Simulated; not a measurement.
# How the 5d states of Pt change at the (100) surface

A free-standing slab of Pt with (100) faces, 8 atomic layers thick. Computed with PBE (a plane-wave cutoff of 420 eV and 18 × 18 × 1 k-points). Curves are smoothed (Gaussian, σ = 0.15 eV).

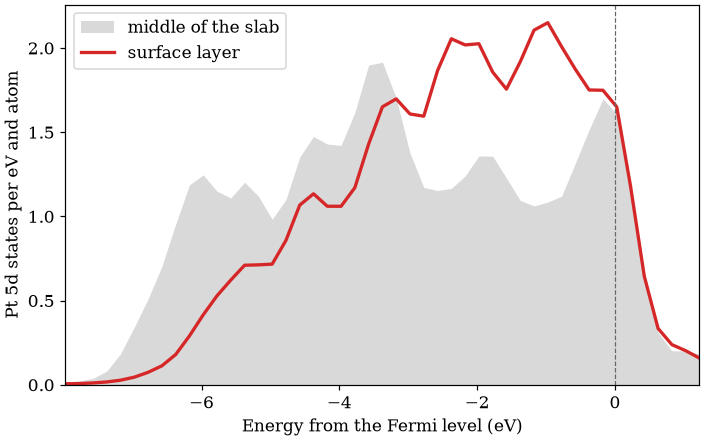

In the range drawn the filled Pt 5d states of a surface atom lie at −2.52 eV on average, those of an atom in the middle of the slab at −3.32 eV. At the Fermi level the two are alike to within a tenth. The slab keeps the crystal's own surface cell. The real face rebuilds itself, which changes the states at the Fermi level.

Spin–orbit coupling is left out; with Pt it would split and shift some states. So thin a slab has no true bulk in its middle.

Measured cost: 11 s on 8 threads of Intel Xeon at 2.80GHz (Skylake/Cascade Lake), shared host (SCF, states at listed k-points and DOS, PBE, Pt, 8 atoms, k-mesh 18×18×1, cutoff 420 eV).
